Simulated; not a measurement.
# P_N (0) in a 54-atom cell of GaN (F-43m)

One charge state (0) of a substitutional impurity in GaN (F-43m), run in a cell of 54 host atoms with 1 N taken out and 1 P put in.

Main program and level: unnamed code; plane-wave PAW DFT, r2SCAN; relaxation and single points of a defect supercell.

### 1. Starting point

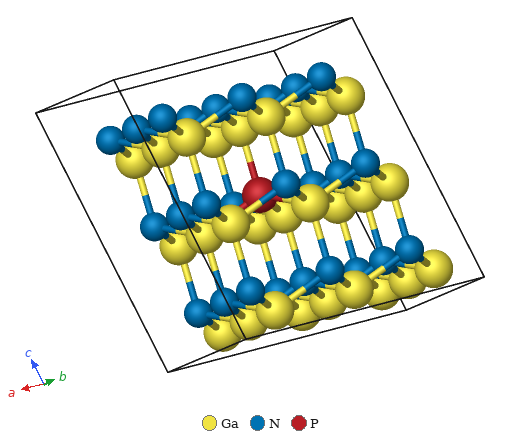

Start, viewed slightly off an axis; gallium yellow, nitrogen blue, phosphorus red.

The cell holds 54 atoms: 27 Ga, 26 N and 1 P. Cell: a = 9.542 Å, b = 9.542 Å, c = 9.542 Å, α = 60.0°, β = 60.0°, γ = 60.0°. It derives from GaN (space group F-43m). Nearest the centre at fractional (0.417, 0.417, 0.417): P28 at 0.00 Å, Ga29 at 1.95 Å, Ga45 at 1.95 Å, Ga33 at 1.95 Å, Ga27 at 1.95 Å, N46 at 3.18 Å, N34 at 3.18 Å, N16 at 3.18 Å.

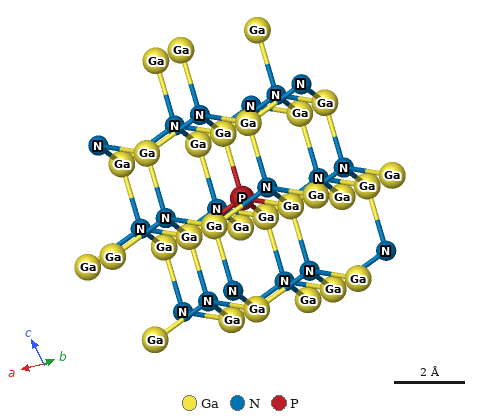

The atoms within 5 Å of the centre.

As a file:

```xyz
54
Lattice="0.0000 6.7473 6.7473 6.7473 0.0000 6.7473 6.7473 6.7473 0.0000" Properties=species:S:1:pos:R:3 pbc="T T T"
Ga    0.0000    0.0000    0.0000
N     1.1245    1.1245    1.1245
Ga    2.2491    2.2491    0.0000
N     3.3736    3.3736    1.1245
Ga    4.4982    4.4982    0.0000
N     5.6227    5.6227    1.1245
Ga    2.2491    0.0000    2.2491
N     3.3736    1.1245    3.3736
Ga    4.4982    2.2491    2.2491
N     5.6227    3.3736    3.3736
Ga    6.7473    4.4982    2.2491
N     7.8718    5.6227    3.3736
Ga    4.4982    0.0000    4.4982
N     5.6227    1.1245    5.6227
Ga    6.7473    2.2491    4.4982
N     7.8718    3.3736    5.6227
Ga    8.9964    4.4982    4.4982
N    10.1209    5.6227    5.6227
Ga    0.0000    2.2491    2.2491
N     1.1245    3.3736    3.3736
Ga    2.2491    4.4982    2.2491
N     3.3736    5.6227    3.3736
Ga    4.4982    6.7473    2.2491
N     5.6227    7.8718    3.3736
Ga    2.2491    2.2491    4.4982
N     3.3736    3.3736    5.6227
Ga    4.4982    4.4982    4.4982
P     5.6227    5.6227    5.6227
Ga    6.7473    6.7473    4.4982
N     7.8718    7.8718    5.6227
Ga    4.4982    2.2491    6.7473
N     5.6227    3.3736    7.8718
Ga    6.7473    4.4982    6.7473
N     7.8718    5.6227    7.8718
Ga    8.9964    6.7473    6.7473
N    10.1209    7.8718    7.8718
Ga    0.0000    4.4982    4.4982
N     1.1245    5.6227    5.6227
Ga    2.2491    6.7473    4.4982
N     3.3736    7.8718    5.6227
Ga    4.4982    8.9964    4.4982
N     5.6227   10.1209    5.6227
Ga    2.2491    4.4982    6.7473
N     3.3736    5.6227    7.8718
Ga    4.4982    6.7473    6.7473
N     5.6227    7.8718    7.8718
Ga    6.7473    8.9964    6.7473
N     7.8718   10.1209    7.8718
Ga    4.4982    4.4982    8.9964
N     5.6227    5.6227   10.1209
Ga    6.7473    6.7473    8.9964
N     7.8718    7.8718   10.1209
Ga    8.9964    8.9964    8.9964
N    10.1209   10.1209   10.1209
```

The host's dielectric constants go in as inputs: 6.00 for the electrons alone, 10.56 with the ions, computed on the host (DFPT, PBEsol, on the r2SCAN cell), and a cell off the functional's own equilibrium shifts the ionic part.

The cell's shortest repeat is 9.5 Å.

### 2. Geometry, r2SCAN

Each atom starts 0.05 Å or so off its site in a random direction: a symmetric start keeps its symmetry, and would miss off-centre moves and Jahn–Teller distortions. Forces are taken on a 2×2×2 shifted mesh.

Contents of q0.relax/input.yaml:

```yaml
crystal:
  lattice:
    - [0.0, 2.24909694, 2.24909694]
    - [2.24909694, 0.0, 2.24909694]
    - [2.24909694, 2.24909694, 0.0]
  atoms:
    - { symbol: Ga, position: [0.0, 0.0, 0.0] }
    - { symbol: "N", position: [0.25, 0.25, 0.25] }
  supercell: [3, 3, 3]
  defects: [{ substitution: { at: 27, symbol: P } }]
basis:
  ecutwfc: 500
  xc_grid: 2
hamiltonian:
  xc: r2scan
  pseudopotentials: { kind: paw, paw: { folder: soft_1 } }
kpoints:
  mp_grid: { grid: [2, 2, 2], shift: [0.5, 0.5, 0.5] }
scf:
  occupations: { method: fixed }
  max_iter: 100
output:
  forces: true
  charged_corrections: { epsilon: 6.0, static_epsilon: 10.56 }
relax:
  f_tol: 0.02
  max_steps: 80
  random_displacement: { amplitude: 0.05, seed: 8315 }
checkpoint:
  write: "../q0.relax.run"
  compress: false
  write_wavefunctions: true
  write_every: 100000
```

Launch:

```sh
dft run input.yaml --threads 4 --pin off --max-ram 7536MiB --backend cpu --events-out ev --progress --plain --runs-dir out
```

Numbers of over 12 decimals in the logs are rounded to 6 here.

The log of the run:

```text
[... repeated set-up lines and file paths are left out, and long positions are rounded to six places ...]
Engine: dft, aarch64-unknown-linux-gnu
Pseudopotentials: kind: paw
Pseudopotential: Ga, paw, valence charge 13, recommended cutoff 500 eV (meta_gga), soft_1/Ga.paw
Pseudopotential: N, paw, valence charge 5, recommended cutoff 500 eV (meta_gga), soft_1/N.paw
Pseudopotential: P, paw, valence charge 5, recommended cutoff 500 eV (meta_gga), soft_1/P.paw
Functional definition: r2SCAN
  parameter k0 = 0.174
  parameter k1 = 0.065
  parameter a1 = 4.9479
  exchange = r2scan_x(k0 = k0, k1 = k1, a1 = a1)
  correlation = r2scan_c
Crystal: 54 atoms, lattice volume = 614.353 Å³
Basis set: ecut = 500 eV, 15593 PW (Γ), exchange–correlation on 144×144×144 points (8 copies of the dense FFT grid, shifted against one another)
Bands: 297, of which v1, the nominal top of the filled ones, is band 243 counted from 1 (242 counted from 0)
Symmetry: 1 space group operations
k-points: 4 of 8 (time reversal used)
Non-local potential: Ga, projectors of the file, l = 0: 2, l = 1: 2, l = 2: 3, l = 3: 1
Non-local potential: N, projectors of the file, l = 0: 2, l = 1: 2, l = 2: 1
Non-local potential: P, projectors of the file, l = 0: 2, l = 1: 2, l = 2: 1
PAW form: soft (Blöchl's): semilocal exchange-correlation on the pseudo side does not see the compensation charge
PAW frozen core: Ga, regenerated for the run's functional (the file was generated under x = pbe(κ = 0.804, μ = 0.219515), c = pbe(β = 0.066725))
PAW frozen core: N, regenerated for the run's functional (the file was generated under x = pbe(κ = 0.804, μ = 0.219515), c = pbe(β = 0.066725))
PAW frozen core: P, regenerated for the run's functional (the file was generated under x = pbe(κ = 0.804, μ = 0.219515), c = pbe(β = 0.066725))
PAW one-centre angular grid: Ga, 590 points (default); XC on 160 Gauss nodes
PAW one-centre angular grid: N, 302 points (default); XC on 160 Gauss nodes
PAW one-centre angular grid: P, 302 points (default); XC on 160 Gauss nodes
Initial density: superposition of atomic densities (chi_scale 0.1, normalization cell, long waves kept (reshape's long-wave potential 0.27 eV rms))
Initial wavefunctions: pseudopotential atomic-orbital guess
Functional: x = r2scan, c = r2scan; τ floored in thin density (d = 2e-4 eV/Å³)
SCF iter   1: F=—  HF=-113142.918616 eV  |F-HF|=—  |Δ(HF+E_count)|=         —  Δρ=1.13e-1  dr2=6.56e1  dr2_τ=7.42e0  ethr=3.10e-3  ⟨swp⟩=5.0  Hψ=3469  notcnv=0  defer=198
preconditioner: auto → Resta (q_TF=auto, 2.624 Å⁻¹)  ε∞=4.5  [insulator: Δε(μ)=3.370 eV  Ē_g=17.739 eV  n_scr=168 (ndim 8)  ℏωp=33.0 eV  f_vac=0.000  ε∞_Penn≈4.5]
SCF iter   2: F=—  HF=-113129.558279 eV  |F-HF|=—  |Δ(HF+E_count)|=    1.34e1  Δρ=5.14e-2  dr2=1.03e1  dr2_τ=9.17e-1  ethr=3.10e-3  ⟨swp⟩=3.0  Hψ=2292  notcnv=0  defer=207
SCF iter   3: F=—  HF=-113130.268042 eV  |F-HF|=—  |Δ(HF+E_count)|=   7.10e-1  Δρ=1.72e-2  dr2=1.54e0  dr2_τ=1.18e-1  ethr=2.12e-3  ⟨swp⟩=3.0  Hψ=1341  notcnv=0  defer=206
SCF iter   4: F=—  HF=-113130.182511 eV  |F-HF|=—  |Δ(HF+E_count)|=   8.55e-2  Δρ=3.70e-3  dr2=6.09e-2  dr2_τ=3.05e-3  ethr=3.17e-4  ⟨swp⟩=2.5  Hψ=2184  notcnv=0  defer=206
SCF iter   5: F=—  HF=-113130.227386 eV  |F-HF|=—  |Δ(HF+E_count)|=   4.49e-2  Δρ=2.26e-3  dr2=2.08e-2  dr2_τ=1.16e-3  ethr=1.25e-5  ⟨swp⟩=3.0  Hψ=1975  notcnv=0  defer=208
SCF iter   6: F=—  HF=-113130.212016 eV  |F-HF|=—  |Δ(HF+E_count)|=   1.54e-2  Δρ=3.97e-4  dr2=1.07e-3  dr2_τ=3.08e-5  ethr=4.28e-6  ⟨swp⟩=2.0  Hψ=1967  notcnv=0  defer=208
SCF iter   7: F=—  HF=-113130.212146 eV  |F-HF|=—  |Δ(HF+E_count)|=   1.30e-4  Δρ=1.43e-4  dr2=1.14e-4  dr2_τ=1.35e-5  ethr=2.19e-7  ⟨swp⟩=2.2  Hψ=2137  notcnv=0  defer=208
SCF iter   8: F=—  HF=-113130.212146 eV  |F-HF|=—  |Δ(HF+E_count)|=   7.83e-8  Δρ=5.31e-5  dr2=1.49e-5  dr2_τ=2.01e-6  ethr=2.35e-8  ⟨swp⟩=2.8  Hψ=2006  notcnv=0  defer=208
SCF iter   9: F=-113130.212148 eV  HF=-113130.212148 eV  |F-HF|=5.50e-7  |Δ(HF+E_count)|=   2.62e-6  Δρ=1.85e-5  dr2=1.80e-6  dr2_τ=1.56e-7  ethr=2.06e-9  ⟨swp⟩=4.0  Hψ=4008  notcnv=0
SCF 1 converged in 9 iterations: F = -113130.212148 eV  dr2 = 1.80e-6
  greatest PAW one-centre occupation: 0.994 electrons in one spin orbital (limit 2), on the Ga atom at site 8 (counted from 0), in its partial waves of l = 2
relax step   1: F+E_penalty+E_count = -113130.21214764 eV  Δ(F+E_penalty+E_count) = +0.000e0 eV  max|allowed force component| = 5.519e0 eV/Å  Δτ_max = 0.0000 Å  (9 SCF iters, dr2 threshold 1.00e-5 eV, accepted)
[... the SCF cycles and remarks between the steps are left out from here to the last step ...]
relax step   2: F+E_penalty+E_count = -113133.45306326 eV  Δ(F+E_penalty+E_count) = -3.241e0 eV  max|allowed force component| = 9.695e-1 eV/Å  Δτ_max = 0.1976 Å  (7 SCF iters, dr2 threshold 1.00e-4 eV, accepted)
relax step   3: F+E_penalty+E_count = -113133.84329146 eV  Δ(F+E_penalty+E_count) = -3.902e-1 eV  max|allowed force component| = 9.505e-2 eV/Å  Δτ_max = 0.0439 Å  (6 SCF iters, dr2 threshold 5.87e-5 eV, accepted)
relax step   4: F+E_penalty+E_count = -113133.84641040 eV  Δ(F+E_penalty+E_count) = -3.119e-3 eV  max|allowed force component| = 3.848e-3 eV/Å  Δτ_max = 0.0073 Å  (6 SCF iters, dr2 threshold 5.65e-7 eV, accepted)
iter 1 solved again at ethr=4.31e-11 eV; its pass at ethr=3.10e-3 eV (dr2=2.09e-7 eV) is discarded
SCF iter   1: F=—  HF=-113133.846411 eV  |F-HF|=—  |Δ(HF+E_count)|=         —  Δρ=5.72e-6  dr2=2.09e-7  dr2_τ=1.41e-8  ethr=4.31e-11  ⟨swp⟩=1.0  Hψ=3004  notcnv=0  defer=197
SCF iter   2: F=-113133.846411 eV  HF=-113133.846411 eV  |F-HF|=2.50e-9  |Δ(HF+E_count)|=   3.50e-8  Δρ=2.99e-6  dr2=6.45e-8  dr2_τ=2.09e-9  ethr=2.06e-11  ⟨swp⟩=2.0  Hψ=4119  notcnv=0
SCF 5 converged in 2 iterations: F = -113133.846411 eV  dr2 = 6.45e-8
relax step   5: F+E_penalty+E_count = -113133.84641051 eV  Δ(F+E_penalty+E_count) = -1.026e-7 eV  max|allowed force component| = 3.824e-3 eV/Å  Δτ_max = 0.0000 Å  (2 SCF iters, accepted)
NSCF: frozen V_eff on 4 k-points
the band table was solved once a step of the walk had ended and its energy, with any forces and stress, was formed, with the checks that follow a solve (4610 applications of the Hamiltonian). They found nothing against the state; [...]
iter 1 solved again at ethr=1.33e-11 eV; its pass at ethr=3.10e-3 eV (dr2=6.46e-8 eV) is discarded
SCF iter   1: F=—  HF=-113133.846411 eV  |F-HF|=—  |Δ(HF+E_count)|=         —  Δρ=2.99e-6  dr2=6.45e-8  dr2_τ=2.09e-9  ethr=1.33e-11  ⟨swp⟩=1.0  Hψ=3304  notcnv=0
SCF iter   2: F=-113133.846411 eV  HF=-113133.846411 eV  |F-HF|=3.87e-9  |Δ(HF+E_count)|=   7.25e-9  Δρ=1.97e-6  dr2=2.79e-8  dr2_τ=3.99e-10  ethr=1.33e-11  ⟨swp⟩=3.0  Hψ=3137  notcnv=0
SCF 6 converged in 2 iterations: F = -113133.846411 eV  dr2 = 2.79e-8
NSCF: frozen V_eff on 4 k-points
the band table was solved once a step of the walk had ended and its energy, with any forces and stress, was formed, with the checks that follow a solve (3559 applications of the Hamiltonian). They found nothing against the state; [...]
SCF converged after 2 iterations
Free energy (F): -113133.846411 eV
Harris-Foulkes:  -113133.846411 eV  (|F-HF|=3.87e-9)
Internal energy: -113133.846411 eV  (E = F + TS)
E sigma→0 (E₀):  -113133.846411 eV
Fermi energy:    9.924923 eV
--- Per-component energies (eV) ---
  E_band       = -323.693386
  E_kinetic    = 6457.518000
  E_local      = -38213.843113  (includes V_loc(G=0)·N_el)
  E_nonlocal   = -1435.614070
  E_hartree    = 24312.742518
  E_xc         = -3148.086336
  E_vxc        = -3777.735475  (∫ρ·V_xc dr)
  E_paw        = -58249.904709  (= ΣΔE_a)
  E_vpaw       = -12184.428991  (= ΣTr[D̂ρ^β])
  E_aug_tail   = 0.000528  (compensation charges beyond the density's cutoff)
  E_vtau       = 204.926348  (kinetic-family band-sum trace: ∫τ·v_τ [+ j·A + Jᵃ·Aᵃ] dr)
  E_ewald      = -42838.166939
  E_core_change = -18.492291  (= ΣΔE_core)
  E_smearing   = -0.000000  (= −TS)
  E_closure    = 0.000000  (closes the sum)
  Σ components = -113133.846411   (vs F -113133.846411, Δ=0.00e0)
--- Forces (eV/Å), atoms counted from 1 ---
  atom   1  Ga     0.00012353     0.00036757     0.00051940
  atom   2  N     -0.00068565     0.00009966    -0.00006742
  [... 9 atoms left out ...]
  atom  12  N      0.00027821    -0.00018181    -0.00018396
  [... 3 atoms left out ...]
  atom  16  N     -0.00016274    -0.00024245     0.00145087
  [... 10 atoms left out ...]
  atom  27  Ga    -0.00026496    -0.00194672    -0.00235848
  atom  28  P      0.00080941     0.00164551     0.00121170
  atom  29  Ga     0.00205532     0.00089050    -0.00285567
  atom  30  N      0.00085292     0.00005409     0.00102729
  [... 2 atoms left out ...]
  atom  33  Ga     0.00074832    -0.00379546     0.00043115
  atom  34  N     -0.00031253     0.00119327     0.00021177
  [... 10 atoms left out ...]
  atom  45  Ga    -0.00283008     0.00039778     0.00143708
  atom  46  N      0.00124339     0.00038791     0.00084935
  [... 8 atoms left out ...]
  max |Σ_I F_I| component: 1.57e-3 eV/Å
--- Band table (eV) ---
  k-point 0: bands = ["-7.1534", "-6.6826", "-6.5034", "-6.5034", [... 289 left out ...] "19.0678", "19.1057", "19.4019", "19.9782"]
  k-point 1: bands = ["-6.9693", "-6.8077", "-6.6556", "-6.5796", [... 289 left out ...] "18.7365", "18.8663", "19.1147", "19.4499"]
  [... further k-points left out ...]
--- Relaxed structure (5 steps of the walk, 5 accepted, 0 SCFs on fresh bases) ---
  F+E_penalty+E_count = -113133.84641051 eV   max|allowed force component| = 3.824e-3 eV/Å
  atoms:
    - { symbol: Ga, position: [-0.000282, 6.540287507642595e-5, 8.745955325352397e-5] }
    - { symbol: N, position: [0.083117, 0.083485, 0.083495] }
    [... 9 atoms left out ...]
    - { symbol: N, position: [0.077273, 0.417127, 0.755021] }
    [... 3 atoms left out ...]
    - { symbol: N, position: [0.077270, 0.755008, 0.417165] }
    [... 10 atoms left out ...]
    - { symbol: Ga, position: [0.323432, 0.323764, 0.323782] }
    - { symbol: P, position: [0.416355, 0.416738, 0.416734] }
    - { symbol: Ga, position: [0.323421, 0.323763, 0.695579] }
    - { symbol: N, position: [0.416781, 0.417124, 0.755006] }
    [... 2 atoms left out ...]
    - { symbol: Ga, position: [0.323421, 0.695584, 0.323803] }
    - { symbol: N, position: [0.416781, 0.755004, 0.417161] }
    [... 10 atoms left out ...]
    - { symbol: Ga, position: [0.695203, 0.323772, 0.323801] }
    - { symbol: N, position: [0.754635, 0.417132, 0.417151] }
    [... 8 atoms left out ...]
```

Wall time 5 min (4 threads of Arm Neoverse V1, shared host); peak memory 5.2 GiB.

The steps of the relaxation:

| step | energy less that of the first step (eV) | largest force component (eV/Å) |
| --- | --- | --- |
| 1 | 0.0000 | 5.5191 |
| 2 | -3.2409 | 0.9695 |
| 3 | -3.6311 | 0.0950 |
| 4 | -3.6343 | 0.0038 |
| 5 | -3.6343 | 0.0038 |

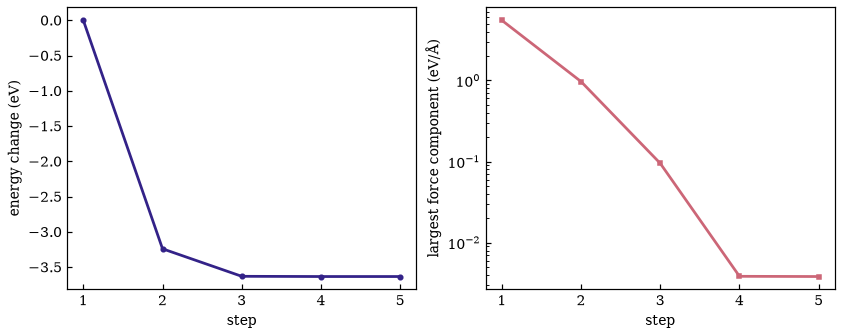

Energy and largest force along the relaxation.

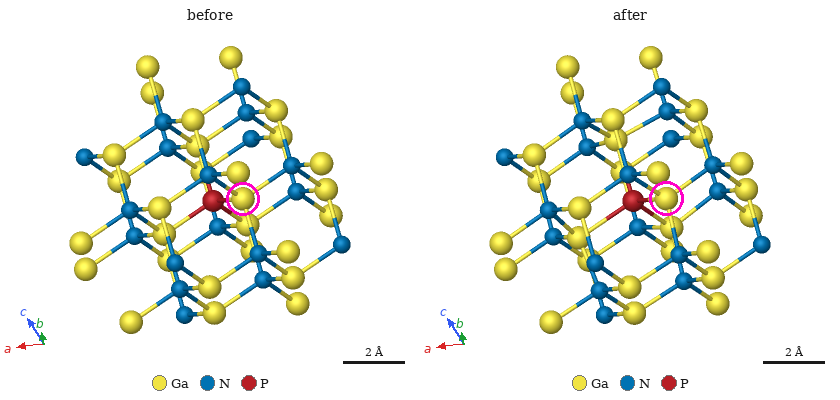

Before and after: the atoms that start within 5 Å of the centre. Ga33, which moves most, is ringed if it is among them.

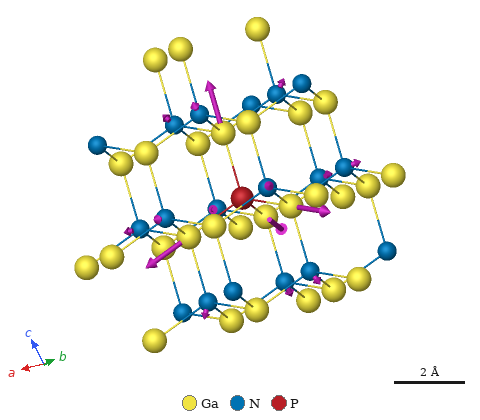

Displacements in the relaxation from the typed sites near the centre, exaggerated, the mean shift taken out; the longest in the cell stands for 0.22 Å.

The atoms that moved most (Å, from the sites as typed, ahead of the random displacement, the mean shift of all atoms taken out):

| atom | dx | dy | dz | length |
| --- | --- | --- | --- | --- |
| Ga33 | 0.130 | -0.130 | 0.130 | 0.225 |
| Ga27 | -0.130 | -0.130 | -0.130 | 0.225 |
| Ga29 | 0.130 | 0.130 | -0.130 | 0.225 |
| Ga45 | -0.130 | 0.130 | 0.130 | 0.225 |
| N34 | 0.036 | 0.006 | 0.036 | 0.051 |
| N26 | -0.036 | -0.036 | 0.005 | 0.051 |
| N16 | 0.036 | -0.036 | -0.005 | 0.051 |
| N24 | -0.006 | 0.036 | -0.036 | 0.051 |

The largest force component ends at 0.0038 eV/Å, within the tolerance of 0.02 eV/Å. The energy fell by 3.63 eV, counted from the randomly displaced start.

Neighbours of P28 at the end:

| atom | distance (Å) |
| --- | --- |
| Ga29 | 2.173 |
| Ga33 | 2.173 |
| Ga45 | 2.173 |
| Ga27 | 2.173 |
| N10 | 3.232 |
| N44 | 3.232 |
| N32 | 3.232 |
| N16 | 3.232 |
| N30 | 3.232 |
| N22 | 3.232 |
| N12 | 3.232 |
| N26 | 3.232 |
| N46 | 3.232 |
| N34 | 3.232 |
| N40 | 3.232 |
| N24 | 3.232 |

[end of part 1 of 2]

[Logs are printed without paths, hosts, clocks, repeated set-up lines and the standing remarks that a program may print on its own settings, such as how far it seeks lower states.]

[Hosts, paths, dates, database ids (printed as entryN), source tags and the programs' standing remarks are cut or masked in the printed files.]

[A defect's name tells the site on which it was built; relaxed atoms can leave that site.]

[For some hosts the program warned that the k-mesh of the response run may be too coarse for force constants and the static dielectric constant; such warnings are not shown here.]
